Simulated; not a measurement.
## K_i (8-fold void) in K2MoO4 (C2/m), charge +1

Wanted: the geometry of K_i (8-fold void) at charge +1 in K2MoO4 (C2/m), and the states that it brings. We take a cell of 56 host atoms with 1 K put in.

Calculated with an electronic-structure code; plane-wave PAW DFT, PBEsol; relaxation and single points of a defect supercell at fixed charge in a uniform background.

## 1. Starting point

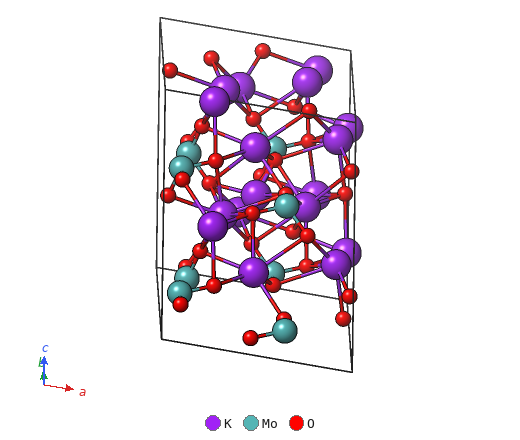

Start, viewed slightly off an axis; potassium purple, molybdenum teal, oxygen red.

The cell holds 57 atoms: 17 K, 8 Mo and 32 O. Cell: a = 9.638 Å, b = 11.282 Å, c = 13.703 Å, α = 44.1°, β = 91.4°, γ = 81.4°. It derives from K2MoO4 (space group C2/m). Nearest the centre at fractional (0.878, 0.622, 0.878): K57 at 0.00 Å, O54 at 2.37 Å, O51 at 2.37 Å, O48 at 2.38 Å, O44 at 2.38 Å, K2 at 2.52 Å, K7 at 2.52 Å, K12 at 2.54 Å. The cell carries charge +1.

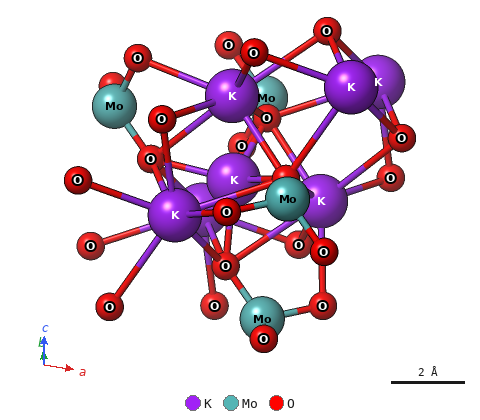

The atoms within 5 Å of the centre.

The host's dielectric constants go in as inputs: (2.71, 2.75, 2.72) for the electrons alone, principal values (5.40, 6.49, 13.84) with the ions, from a response run on this crystal (DFPT, PBEsol) at that run's own cell.

The cell's shortest repeat is 9.6 Å.

## 2. Geometry, PBEsol

Random displacements of about 0.05 Å break the site symmetry at the start, so that the relaxation can reach a distorted minimum if there is one. Forces are taken at one point at (¼, ¼, ¼). The cell holds 1 electron fewer than the neutral one, with a uniform background that keeps it neutral on the whole.

Input file qp1.relax/input.yaml:

```yaml
crystal:
  lattice:
    - [-3.24276049, 6.0559037, 6.76040207]
    - [9.04886798, 0.0, 6.73828767]
    - [12.29162847, 6.0559037, -0.0221144]
  atoms:
    - { symbol: K, position: [0.13761593, 0.62723073, 0.36238407] }
    - { symbol: K, position: [0.13761593, 0.62723073, 0.86238407] }
    - { symbol: K, position: [0.63761593, 0.12723073, 0.36238407] }
    - { symbol: K, position: [0.63761593, 0.12723073, 0.86238407] }
    - { symbol: K, position: [0.36238407, 0.87276927, 0.13761593] }
    - { symbol: K, position: [0.36238407, 0.87276927, 0.63761593] }
    - { symbol: K, position: [0.86238407, 0.37276927, 0.13761593] }
    - { symbol: K, position: [0.86238407, 0.37276927, 0.63761593] }
    - { symbol: K, position: [0.20372179, 0.04731594, 0.29627821] }
    - { symbol: K, position: [0.20372179, 0.04731594, 0.79627821] }
    - { symbol: K, position: [0.70372179, 0.54731594, 0.29627821] }
    - { symbol: K, position: [0.70372179, 0.54731594, 0.79627821] }
    - { symbol: K, position: [0.29627821, 0.45268406, 0.20372179] }
    - { symbol: K, position: [0.29627821, 0.45268406, 0.70372179] }
    - { symbol: K, position: [0.79627821, 0.95268406, 0.20372179] }
    - { symbol: K, position: [0.79627821, 0.95268406, 0.70372179] }
    - { symbol: Mo, position: [0.47504714, 0.29941831, 0.02495286] }
    - { symbol: Mo, position: [0.47504714, 0.29941831, 0.52495286] }
    - { symbol: Mo, position: [0.97504714, 0.79941831, 0.02495286] }
    - { symbol: Mo, position: [0.97504714, 0.79941831, 0.52495286] }
    - { symbol: Mo, position: [0.02495286, 0.20058169, 0.47504714] }
    - { symbol: Mo, position: [0.02495286, 0.20058169, 0.97504714] }
    - { symbol: Mo, position: [0.52495286, 0.70058169, 0.47504714] }
    - { symbol: Mo, position: [0.52495286, 0.70058169, 0.97504714] }
    - { symbol: O, position: [0.41436176, 0.51096924, 0.34694589] }
    - { symbol: O, position: [0.41436176, 0.51096924, 0.84694589] }
    - { symbol: O, position: [0.91436176, 0.01096924, 0.34694589] }
    - { symbol: O, position: [0.91436176, 0.01096924, 0.84694589] }
    - { symbol: O, position: [0.34694589, 0.72772311, 0.41436176] }
    - { symbol: O, position: [0.34694589, 0.72772311, 0.91436176] }
    - { symbol: O, position: [0.84694589, 0.22772311, 0.41436176] }
    - { symbol: O, position: [0.84694589, 0.22772311, 0.91436176] }
    - { symbol: O, position: [0.08563824, 0.98903076, 0.15305411] }
    - { symbol: O, position: [0.08563824, 0.98903076, 0.65305411] }
    - { symbol: O, position: [0.58563824, 0.48903076, 0.15305411] }
    - { symbol: O, position: [0.58563824, 0.48903076, 0.65305411] }
    - { symbol: O, position: [0.15305411, 0.77227689, 0.08563824] }
    - { symbol: O, position: [0.15305411, 0.77227689, 0.58563824] }
    - { symbol: O, position: [0.65305411, 0.27227689, 0.08563824] }
    - { symbol: O, position: [0.65305411, 0.27227689, 0.58563824] }
    - { symbol: O, position: [0.13656592, 0.22467252, 0.36343408] }
    - { symbol: O, position: [0.13656592, 0.22467252, 0.86343408] }
    - { symbol: O, position: [0.63656592, 0.72467252, 0.36343408] }
    - { symbol: O, position: [0.63656592, 0.72467252, 0.86343408] }
    - { symbol: O, position: [0.36343408, 0.27532748, 0.13656592] }
    - { symbol: O, position: [0.36343408, 0.27532748, 0.63656592] }
    - { symbol: O, position: [0.86343408, 0.77532748, 0.13656592] }
    - { symbol: O, position: [0.86343408, 0.77532748, 0.63656592] }
    - { symbol: O, position: [0.47534799, 0.14239928, 0.02465201] }
    - { symbol: O, position: [0.47534799, 0.14239928, 0.52465201] }
    - { symbol: O, position: [0.97534799, 0.64239928, 0.02465201] }
    - { symbol: O, position: [0.97534799, 0.64239928, 0.52465201] }
    - { symbol: O, position: [0.02465201, 0.35760072, 0.47534799] }
    - { symbol: O, position: [0.02465201, 0.35760072, 0.97534799] }
    - { symbol: O, position: [0.52465201, 0.85760072, 0.47534799] }
    - { symbol: O, position: [0.52465201, 0.85760072, 0.97534799] }
  supercell: [1, 1, 1]
  defects:
    - { interstitial: { symbol: K, position: [0.878198, 0.621802, 0.878198] } }
total_charge: 1
basis:
  ecutwfc: 420
  xc_grid: 2
hamiltonian:
  xc: pbesol
kpoints:
  mp_grid: { grid: [1, 1, 1], shift: [0.25, 0.25, 0.25] }
scf:
  occupations: { method: fixed }
  max_iter: 60
output:
  forces: true
  charged_corrections:
    epsilon: [2.71, 2.75, 2.72]
    static_epsilon: [[6.43, 0.0, -0.24], [0.0, 13.84, 0.0], [-0.24, 0.0, 5.46]]
relax:
  f_tol: 0.02
  max_steps: 80
  random_displacement: { amplitude: 0.05, seed: 3803 }
checkpoint:
  write: "../qp1.relax.run"
  compress: false
  write_wavefunctions: true
  write_every: 100000
```

The run is started by

```console
> dft run input.yaml --threads 4 --pin off --max-ram 7536MiB --backend cpu --events-out ev --progress --plain --runs-dir out
```

Numbers of over 12 decimals in the logs are rounded to 6 here.

Log:

```text
[... repeated set-up lines and file paths are left out, and long positions are rounded to six places ...]
Engine: dft, x86_64-unknown-linux-gnu
Pseudopotentials: kind: paw
Pseudopotential: K, paw, valence charge 9, recommended cutoff 420 eV (normal), K.paw
Pseudopotential: Mo, paw, valence charge 14, recommended cutoff 420 eV (normal), Mo.paw
Pseudopotential: O, paw, valence charge 6, recommended cutoff 420 eV (normal), O.paw
Functional definition: PBEsol
  exchange = pbesol_x
  correlation = pbesol_c
Crystal: 57 atoms, lattice volume = 1005.578 Å³
Basis set: ecut = 420 eV, 19613 PW (Γ), exchange–correlation on 144×160×192 points (8 copies of the dense FFT grid, shifted against one another)
Bands: 285, of which v1, the nominal top of the filled ones, is band 228 counted from 1 (227 counted from 0)
Symmetry: 1 space group operations
k-points: 1
Non-local potential: K, projectors of the file, l = 0: 3, l = 1: 2, l = 2: 2
Non-local potential: Mo, projectors of the file, l = 0: 3, l = 1: 2, l = 2: 2, l = 3: 1
Non-local potential: O, projectors of the file, l = 0: 2, l = 1: 2, l = 2: 1
PAW form: soft (Blöchl's): semilocal exchange-correlation on the pseudo side does not see the compensation charge
PAW frozen core: K, regenerated for the run's functional, and the local potential with it (the file was generated under x = pbe(κ = 0.804, μ = 0.219515), c = pbe(β = 0.066725))
PAW frozen core: Mo, regenerated for the run's functional, and the local potential with it (the file was generated under x = pbe(κ = 0.804, μ = 0.219515), c = pbe(β = 0.066725))
PAW frozen core: O, regenerated for the run's functional, and the local potential with it (the file was generated under x = pbe(κ = 0.804, μ = 0.219515), c = pbe(β = 0.066725))
PAW one-centre angular grid: K, 110 points (default); XC on 64 Gauss nodes
PAW one-centre angular grid: Mo, 590 points (default); XC on 64 Gauss nodes
PAW one-centre angular grid: O, 110 points (default); XC on 64 Gauss nodes
Initial density: superposition of atomic densities (neutral atoms scaled as one to the charged cell's electrons: chi_scale 0, normalization atom), corrected by the library's trained network
Initial wavefunctions: pseudopotential atomic-orbital guess
Functional: x = pbesol(κ = 0.804, μ = 0.123457), c = pbesol(β = 0.046)
SCF iter   1: F=—  HF=-82941.179537 eV  |F-HF|=—  |Δ(HF+E_count)|=         —  Δρ=1.09e-2  dr2=1.37e0  ethr=1.77e-3  ⟨swp⟩=5.0  Hψ=903  notcnv=0  defer=55
preconditioner: auto → Resta (q_TF=auto, 2.391 Å⁻¹)  ε∞=4.0  [insulator: Δε(μ)=3.876 eV  Ē_g=12.897 eV  n_scr=232 (ndim 8)  ℏωp=22.2 eV  f_vac=0.103  ε∞_Penn≈4.0]
SCF iter   2: F=—  HF=-82941.019910 eV  |F-HF|=—  |Δ(HF+E_count)|=   1.60e-1  Δρ=6.77e-3  dr2=5.38e-1  ethr=3.01e-4  ⟨swp⟩=2.0  Hψ=482  notcnv=0  defer=53
SCF iter   3: F=—  HF=-82940.928569 eV  |F-HF|=—  |Δ(HF+E_count)|=   9.13e-2  Δρ=1.18e-3  dr2=2.11e-2  ethr=1.18e-4  ⟨swp⟩=2.0  Hψ=335  notcnv=0  defer=55
SCF iter   4: F=—  HF=-82940.925287 eV  |F-HF|=—  |Δ(HF+E_count)|=   3.28e-3  Δρ=8.52e-4  dr2=8.48e-3  ethr=4.64e-6  ⟨swp⟩=3.0  Hψ=437  notcnv=0  defer=55
SCF iter   5: F=—  HF=-82940.924267 eV  |F-HF|=—  |Δ(HF+E_count)|=   1.02e-3  Δρ=2.74e-4  dr2=1.04e-3  ethr=1.86e-6  ⟨swp⟩=2.0  Hψ=466  notcnv=0  defer=55
SCF iter   6: F=—  HF=-82940.924222 eV  |F-HF|=—  |Δ(HF+E_count)|=   4.51e-5  Δρ=1.28e-4  dr2=1.81e-4  ethr=2.27e-7  ⟨swp⟩=2.0  Hψ=401  notcnv=0  defer=55
SCF iter   7: F=—  HF=-82940.924223 eV  |F-HF|=—  |Δ(HF+E_count)|=   1.25e-6  Δρ=6.21e-5  dr2=4.02e-5  ethr=3.97e-8  ⟨swp⟩=2.0  Hψ=416  notcnv=0  defer=55
SCF iter   8: F=-82940.924232 eV  HF=-82940.924231 eV  |F-HF|=1.02e-6  |Δ(HF+E_count)|=   7.97e-6  Δρ=1.98e-5  dr2=5.28e-6  ethr=2.19e-9  ⟨swp⟩=3.0  Hψ=745  notcnv=0
SCF 1 converged in 8 iterations: F = -82940.924232 eV  dr2 = 5.28e-6
  greatest PAW one-centre occupation: 0.999 electrons in one spin orbital (limit 2), on the Mo atom at site 17 (counted from 0), in its partial waves of l = 0
relax step   1: F+E_penalty+E_count = -82940.92423187 eV  Δ(F+E_penalty+E_count) = +0.000e0 eV  max|allowed force component| = 4.806e0 eV/Å  Δτ_max = 0.0000 Å  (8 SCF iters, dr2 threshold 1.00e-5 eV, accepted)
[... the SCF cycles and remarks between the steps are left out from here to the last step ...]
relax step   2: F+E_penalty+E_count = -82943.22206191 eV  Δ(F+E_penalty+E_count) = -2.298e0 eV  max|allowed force component| = 8.881e-1 eV/Å  Δτ_max = 0.1949 Å  (8 SCF iters, dr2 threshold 1.00e-4 eV, accepted)
relax step   3: F+E_penalty+E_count = -82943.64815784 eV  Δ(F+E_penalty+E_count) = -4.261e-1 eV  max|allowed force component| = 4.170e-1 eV/Å  Δτ_max = 0.2000 Å  (8 SCF iters, dr2 threshold 4.93e-5 eV, accepted)
relax step   4: F+E_penalty+E_count = -82943.85841062 eV  Δ(F+E_penalty+E_count) = -2.103e-1 eV  max|allowed force component| = 1.195e-1 eV/Å  Δτ_max = 0.1608 Å  (9 SCF iters, dr2 threshold 1.09e-5 eV, accepted)
relax step   5: F+E_penalty+E_count = -82943.86782479 eV  Δ(F+E_penalty+E_count) = -9.414e-3 eV  max|allowed force component| = 7.277e-2 eV/Å  Δτ_max = 0.0530 Å  (9 SCF iters, dr2 threshold 1.17e-6 eV, accepted)
relax step   6: F+E_penalty+E_count = -82943.87347092 eV  Δ(F+E_penalty+E_count) = -5.646e-3 eV  max|allowed force component| = 1.744e-2 eV/Å  Δτ_max = 0.0229 Å  (8 SCF iters, dr2 threshold 4.35e-7 eV, accepted)
iter 1 solved again at ethr=5.09e-11 eV; its pass at ethr=3.10e-3 eV (dr2=2.32e-7 eV) is discarded
SCF iter   1: F=—  HF=-82943.873486 eV  |F-HF|=—  |Δ(HF+E_count)|=         —  Δρ=4.47e-6  dr2=2.33e-7  ethr=5.09e-11  ⟨swp⟩=1.0  Hψ=692  notcnv=0  defer=41
SCF iter   2: F=—  HF=-82943.873471 eV  |F-HF|=—  |Δ(HF+E_count)|=   1.54e-5  Δρ=2.89e-6  dr2=1.03e-7  ethr=5.09e-11  ⟨swp⟩=2.0  Hψ=440  notcnv=0  defer=41
SCF iter   3: F=-82943.873471 eV  HF=-82943.873471 eV  |F-HF|=2.34e-8  |Δ(HF+E_count)|=   2.88e-9  Δρ=9.93e-7  dr2=1.75e-8  ethr=2.19e-11  ⟨swp⟩=3.0  Hψ=695  notcnv=0
SCF 7 converged in 3 iterations: F = -82943.873471 eV  dr2 = 1.75e-8
relax step   7: F+E_penalty+E_count = -82943.87347107 eV  Δ(F+E_penalty+E_count) = -1.537e-7 eV  max|allowed force component| = 1.749e-2 eV/Å  Δτ_max = 0.0000 Å  (3 SCF iters, accepted)
NSCF: frozen V_eff on 1 k-points
the band table was solved once a step of the walk had ended and its energy, with any forces and stress, was formed, with the checks that follow a solve (1171 applications of the Hamiltonian). They found nothing against the state; [...]
SCF converged after 3 iterations
Free energy (F): -82943.873471 eV
Harris-Foulkes:  -82943.873471 eV  (|F-HF|=2.34e-8)
Internal energy: -82943.873471 eV  (E = F + TS)
E sigma→0 (E₀):  -82943.873471 eV
Fermi energy:    3.715128 eV
--- Per-component energies (eV) ---
  E_band       = -4219.393731
  E_kinetic    = 13398.349581
  E_local      = -36350.834625  (includes V_loc(G=0)·N_el)
  E_nonlocal   = 2916.274932
  E_hartree    = 13089.236316
  E_xc         = -6042.421361
  E_vxc        = -7576.789850  (∫ρ·V_xc dr)
  E_paw        = -42960.695790  (= ΣΔE_a)
  E_vpaw       = -2784.945003  (= ΣTr[D̂ρ^β])
  E_aug_tail   = 0.078458  (compensation charges beyond the density's cutoff)
  E_ewald      = -26998.498636
  E_core_change = 4.637655  (= ΣΔE_core)
  E_smearing   = -0.000000  (= −TS)
  E_closure    = -0.000000  (closes the sum)
  E_deformation_potential = 13.467156  (in the stress; not in F)
  Σ components = -82943.873471   (vs F -82943.873471, Δ=0.00e0)
--- Forces (eV/Å), atoms counted from 1 ---
  atom   1  K     -0.00251062    -0.00078213    -0.00050367
  atom   2  K      0.00178892    -0.00379206     0.00109351
  [... 4 atoms left out ...]
  atom   7  K      0.00247174    -0.00173679     0.00153945
  [... 4 atoms left out ...]
  atom  12  K     -0.00172364     0.00468376     0.00376787
  [... 3 atoms left out ...]
  atom  16  K      0.00316748     0.00438374    -0.00300781
  [... 17 atoms left out ...]
  atom  34  O      0.00087022    -0.00438016     0.00438955
  [... 9 atoms left out ...]
  atom  44  O      0.00121024    -0.00628344    -0.00878323
  [... 3 atoms left out ...]
  atom  48  O     -0.00149857    -0.00466615     0.00588790
  [... 2 atoms left out ...]
  atom  51  O     -0.00064266     0.00434288    -0.00115208
  [... 2 atoms left out ...]
  atom  54  O     -0.00095900     0.00523494     0.00209834
  [... 2 atoms left out ...]
  atom  57  K      0.00197694    -0.00761515    -0.00059419
  max |Σ_I F_I| component: 1.01e-5 eV/Å
--- Charged-cell corrections in eV (Makov–Payne, q = +1.000 e, ε = [[6.430, 0.000, -0.240], [0.000, 13.840, 0.000], [-0.240, 0.000, 5.460]]) ---
  F (periodic)     = -82943.873471  (uncorrected; the corrections below are reported, never added to it)
  E_corr1          = +0.250368  (monopole, q²α_M/2ε̄L, of the cell on which ε is isotropic)
  F Makov-Payne    = -82943.623103  (F + E_corr1; no measured alignment; for a localised charge, not one spread in a band: unchecked)
  no potential alignment in this run, which stands beside a crystal: run the host's input off dft write-host-input, and read the two finished runs by dft place-levels (neither reads a slab, a wire or a sheet, whose cell leaves a vacuum)
--- Band table (eV) ---
  k-point 0: bands = ["-56.3958", "-56.3916", "-56.3420", "-56.3404", [... 277 left out ...] "12.2168", "12.2864", "12.3271", "12.3693"]
--- Relaxed structure (7 steps of the walk, 7 accepted, 0 SCFs on fresh bases) ---
  F+E_penalty+E_count = -82943.87347107 eV   max|allowed force component| = 1.749e-2 eV/Å
  atoms:
    - { symbol: K, position: [0.129310, 0.630674, 0.359734] }
    - { symbol: K, position: [0.187113, 0.614221, 0.871693] }
    [... 4 atoms left out ...]
    - { symbol: K, position: [0.870409, 0.328507, 0.186998] }
    [... 4 atoms left out ...]
    - { symbol: K, position: [0.669696, 0.560244, 0.764131] }
    [... 3 atoms left out ...]
    - { symbol: K, position: [0.765853, 1.004015, 0.672282] }
    [... 17 atoms left out ...]
    - { symbol: O, position: [0.083053, 0.972594, 0.667681] }
    [... 9 atoms left out ...]
    - { symbol: O, position: [0.627159, 0.744992, 0.846052] }
    [... 3 atoms left out ...]
    - { symbol: O, position: [0.844119, 0.783909, 0.625384] }
    [... 2 atoms left out ...]
    - { symbol: O, position: [0.981470, 0.617669, 0.050073] }
    [... 2 atoms left out ...]
    - { symbol: O, position: [0.053711, 0.348640, 0.982978] }
    [... 2 atoms left out ...]
    - { symbol: K, position: [0.881380, 0.616800, 0.881272] }
```

Run time: 40 s. Hardware: 4 threads of Intel Xeon 6975P-C (Granite Rapids), shared host; peak memory 2 GiB; 2.4 min of CPU time.

Relaxation path:

| step | energy less that of the first step (eV) | largest force component (eV/Å) |
| --- | --- | --- |
| 1 | 0.0000 | 4.8057 |
| 2 | -2.2978 | 0.8881 |
| 3 | -2.7239 | 0.4170 |
| 4 | -2.9342 | 0.1195 |
| 5 | -2.9436 | 0.0728 |
| 6 | -2.9492 | 0.0174 |
| 7 | -2.9492 | 0.0175 |

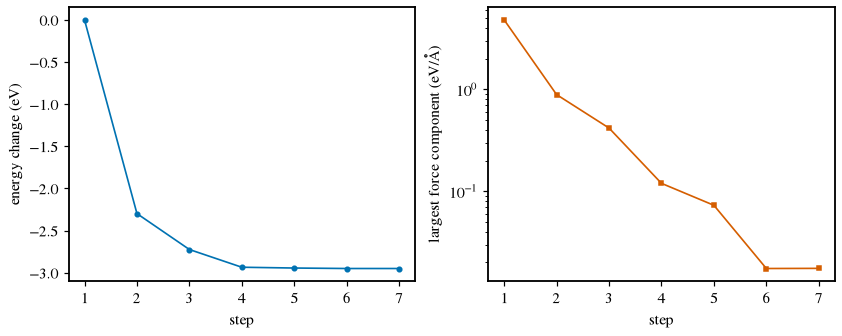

Energy and largest force along the relaxation.

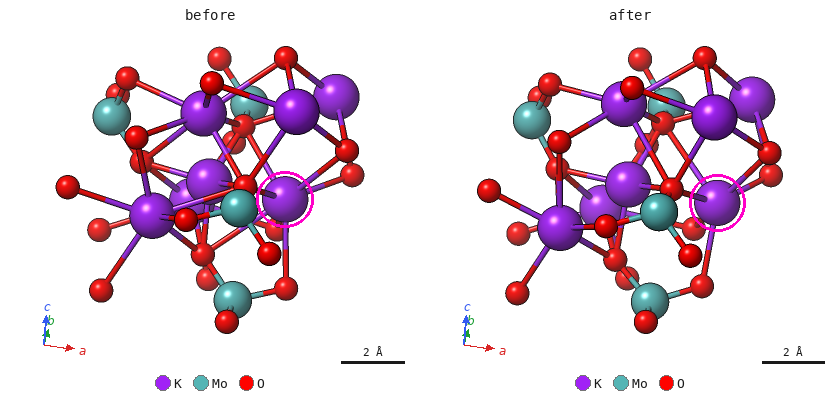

Before and after: the atoms that start within 5 Å of the centre. K2, which moves most, is ringed if it is among them.

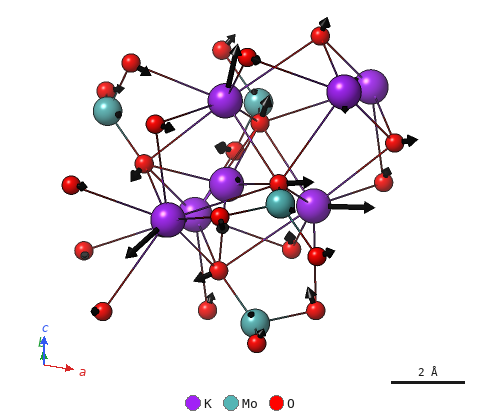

Displacements in the relaxation from the typed sites near the centre, exaggerated, the mean shift taken out; the longest in the cell stands for 0.46 Å.

The atoms that moved most (Å, from the sites as typed, ahead of the random displacement, the mean shift of all atoms taken out):

| atom | dx | dy | dz | length |
| --- | --- | --- | --- | --- |
| K2 | -0.167 | 0.357 | 0.246 | 0.465 |
| K7 | 0.178 | 0.348 | -0.245 | 0.462 |
| K12 | -0.171 | -0.400 | -0.143 | 0.458 |
| K16 | 0.174 | -0.374 | 0.141 | 0.436 |
| O54 | -0.084 | 0.223 | 0.136 | 0.274 |
| O32 | 0.021 | -0.084 | 0.226 | 0.242 |
| O51 | 0.066 | 0.192 | -0.126 | 0.239 |
| O36 | -0.082 | -0.178 | -0.109 | 0.224 |

The largest force component ends at 0.0175 eV/Å, within the tolerance of 0.02 eV/Å. The energy fell by 2.95 eV, counted from the randomly displaced start.

Neighbours of K57 at the end:

| atom | distance (Å) |
| --- | --- |
| O54 | 2.486 |
| O51 | 2.491 |
| O44 | 2.492 |
| O48 | 2.493 |
| K7 | 2.947 |
| K2 | 2.950 |
| K12 | 2.973 |
| K16 | 2.989 |

(Continued in part 2 of 2.)

[Logs are printed without paths, hosts, clocks, repeated set-up lines and the standing remarks that a program may print on its own settings, such as how far it seeks lower states.]

[Hosts, paths, dates, database ids (printed as entryN), source tags and the programs' standing remarks are cut or masked in the printed files.]

[A defect's name tells the site on which it was built; relaxed atoms can leave that site.]

[For some hosts the program warned that the k-mesh of the response run may be too coarse for force constants and the static dielectric constant; such warnings are not shown here.]
